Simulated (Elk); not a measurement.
# ZnF₂: absorption of a single sheet

A sheet of ZnF₂, a = 3.406 Å in the plane. Its cell was built from a single layer of ZnCl₂, with all Cl replaced by F. Elk computed the response with PBE, from independent transitions between the bands, on a mesh of 17 × 17 × 1 k-points, with Lorentzian lines of 0.20 eV full width, widened afterwards by a Gaussian of 0.33 eV to dampen the ripples of the k-mesh. The curve is for a free sheet in a vacuum, with light falling on it at a right angle.

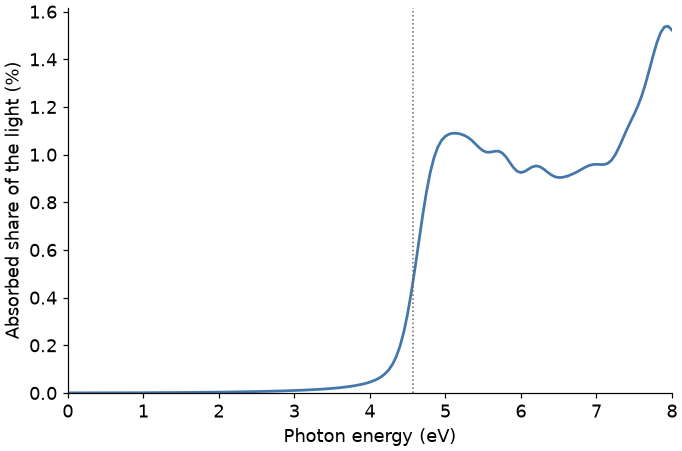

The dotted line marks the smallest vertical gap on the mesh, 4.57 eV. In the range drawn absorption is largest at the end of the plot, with 1.5 %. The first maximum lies at 5.1 eV with 1.1 %.

Weak waves in the curves can still stem from the k-mesh. The attraction between electron and hole, which binds excitons especially strongly in sheets, is left out. Local fields are left out too. PBE as a rule gives too small a gap, which the missing attraction, strong in sheets, offsets in part. Whether the sheet is stable in this form isn't tested.

Measured cost of this study's runs, whether or not they are used above (Elk, PBE, LAPW, ZnF2, 3 atoms, k-mesh 17×17×1), all on 4 threads of Arm Neoverse V2, shared host:

| run | wall time |
| --- | --- |
| SCF | 16 min |
| independent-particle spectrum | 4.9 s |

Each time is that of one step. Some steps read the files of earlier runs, which need not all be listed here.
